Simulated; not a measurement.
**C2H8OZn: single-point calculation**

C2H8OZn, computed with RKS PBE0-D4/def2-TZVPP.

The geometry is the reactant side of a reaction. The reaction was set up to form Zn1–O5 and C2–H4 and to break Zn1–C2 and H4–O5 (atoms counted from 1 in the order of the input); sticks are drawn by distance alone. The geometry comes from this level: PBE0-D4/def2-TZVP.

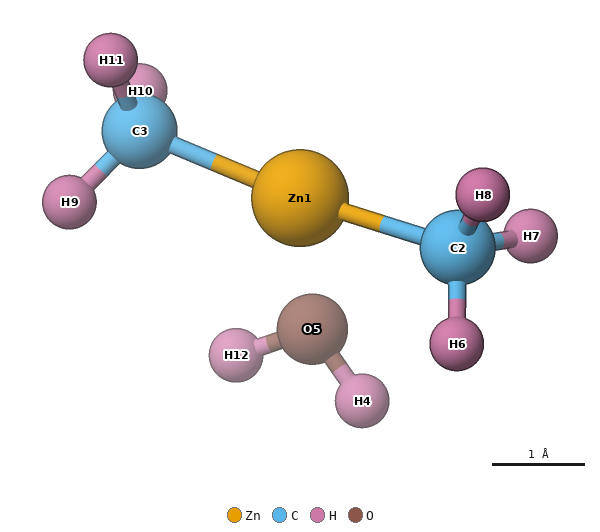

*The structure (ball-and-stick view, seen at a tilt; atoms are numbered from 1 in the order of the input). Sticks mark near contacts.*

Bond lengths as drawn: C–H 1.09 to 1.10 Å, C–Zn 1.96 Å and H–O 0.96 Å.

**The input**
```yaml
crystal:
  periodic: [false, false, false]
  atoms:
    - {symbol: Zn, position_ang: [0.140183, -0.345234, 0.397317]}
    - {symbol: C, position_ang: [0.900165, 1.033677, 1.560689]}
    - {symbol: C, position_ang: [-0.459738, -1.953976, -0.542806]}
    - {symbol: H, position_ang: [-0.336524, 2.057370, -1.265725]}
    - {symbol: O, position_ang: [-0.774547, 1.204362, -1.206486]}
    - {symbol: H, position_ang: [1.696240, 1.586376, 1.050805]}
    - {symbol: H, position_ang: [0.134026, 1.757387, 1.856012]}
    - {symbol: H, position_ang: [1.329827, 0.617640, 2.475264]}
    - {symbol: H, position_ang: [0.020380, -2.041336, -1.523172]}
    - {symbol: H, position_ang: [-1.541414, -1.925880, -0.707624]}
    - {symbol: H, position_ang: [-0.234679, -2.869059, 0.010564]}
    - {symbol: H, position_ang: [-0.873920, 0.878674, -2.104837]}
basis:
  gaussian: {orbitals: def2-TZVPP}
hamiltonian: {xc: pbe0, dispersion: d4}
output: {orbitals: {seedname: orbitals}}
```

Launched with:
```bash
dft run in.yaml --threads 8 --pin off --events-out ev --progress --plain --max-ram 19148MiB
```

**Log**
```
Functional definition: PBE0
  name "PBE0"
  cite "Adamo & Barone, J. Chem. Phys. 110, 6158 (1999) doi:10.1063/1.478522"
  cite "Perdew, Burke & Ernzerhof, Phys. Rev. Lett. 77, 3865 (1996) doi:10.1103/PhysRevLett.77.3865"
  parent pbe
  parameter a = 0.25
  parameter kappa = 0.804
  parameter beta = 0.06672455060314922
  exchange = (1 - a)*pbe_x(kappa = kappa, mu = beta*pi^2/3) + a*exact_x
  correlation = pbe_c(beta = beta)
1567 factors; their error is unknown
mean field evaluation 1: about -52645.6026 eV, gradient 9.2e1 eV
mean field evaluation 2: about -52633.6590 eV, gradient 1.3e2 eV
mean field evaluation 4: about -52661.4772 eV, gradient 6.2e0 eV
mean field evaluation 8: about -52661.5244 eV, gradient 3.5e-1 eV
mean field evaluation 16: about -52661.6055 eV, gradient 4.7e-5 eV
mean field -52661.60546520 eV, -1935.2783055277 hartree, gradient 4.7e-5 eV, S^2 0.000000; 0 other end points of the search recorded, 0 dependent functions left out
reference -52661.60550114 eV, -1935.2783068486 hartree; 29, 29 occupied and 240, 240 virtual orbitals, 1567 factors
Total energy: -52661.75182112 eV, -1935.2836840089 hartree
```

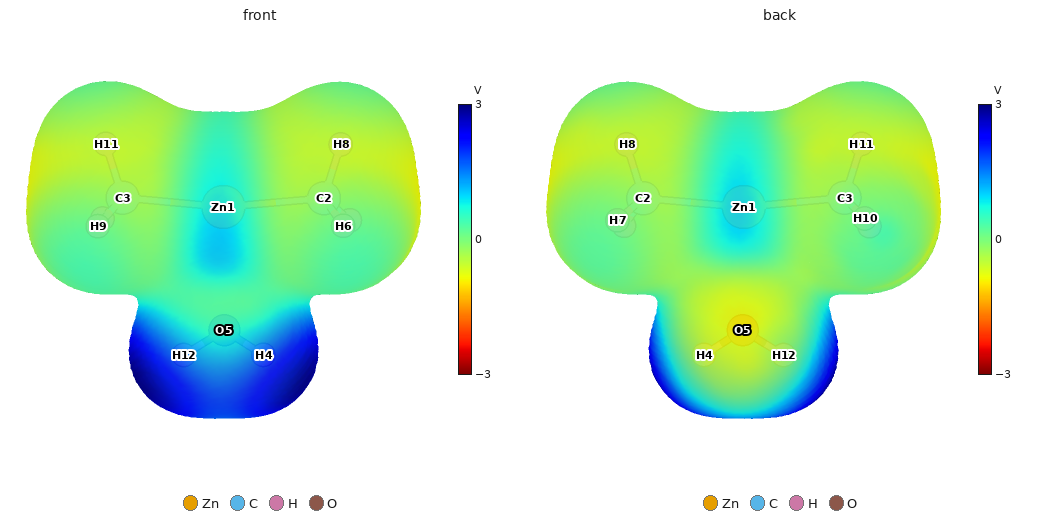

*The molecular electrostatic potential painted on the density surface at 0.002 e/bohr³, seen face on and from behind; red is negative and blue positive.*

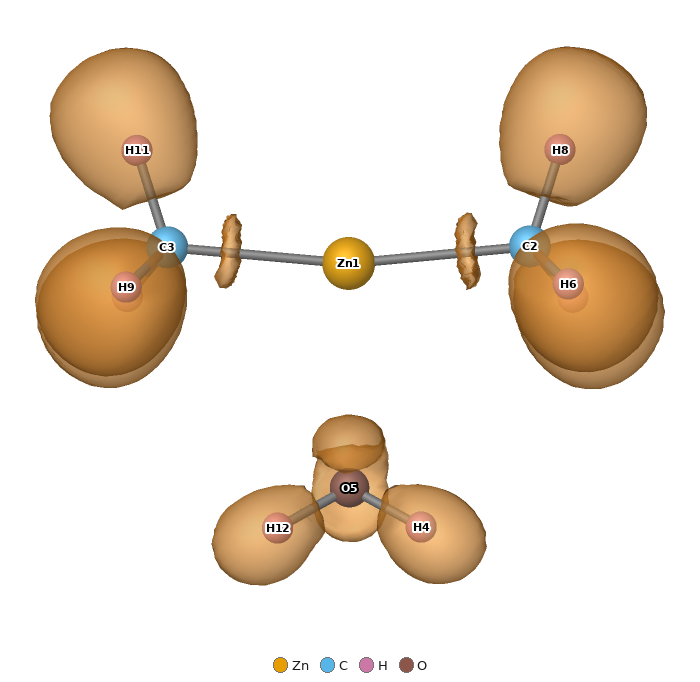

*Isosurface of the ELF at 0.85 (orange), seen face on. Core shells and regions of very low density are left out.*

Profiles from the grid: Zn1···O5 (2.41 Å): the ELF is only about 0.05 between them. C–Zn (1.96 Å): the ELF peaks at about 0.90 in the valence shell of C, 0.7 Å from its nucleus, and is about 0.45 at the midpoint.

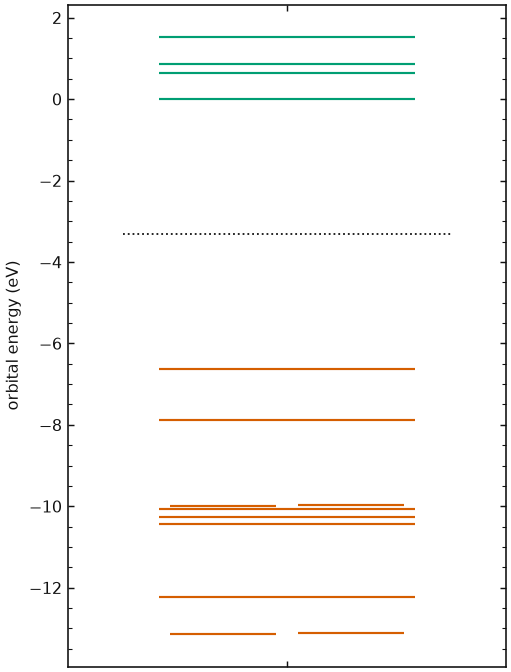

*Orbital energies near the frontier; the dotted line parts filled from empty levels, and levels within 0.02 eV of each other stand side by side.*

Highest filled −6.64 eV, lowest empty 0.00 eV, 6.64 eV apart.

**Results in brief**

```csv
quantity,value
outcome,converged
total energy,−52661.7518 eV
mean-field energy,−52661.6055 eV
dispersion energy,−0.1463 eV
SCF solution under orbital rotations,stable
HOMO,−6.64 eV
LUMO,0.00 eV
hardware,"8 threads of Arm Neoverse V1, 23 GiB of memory available, shared host"
wall time,2 s (CPU time 14 s)
peak memory,0.74 GiB
```
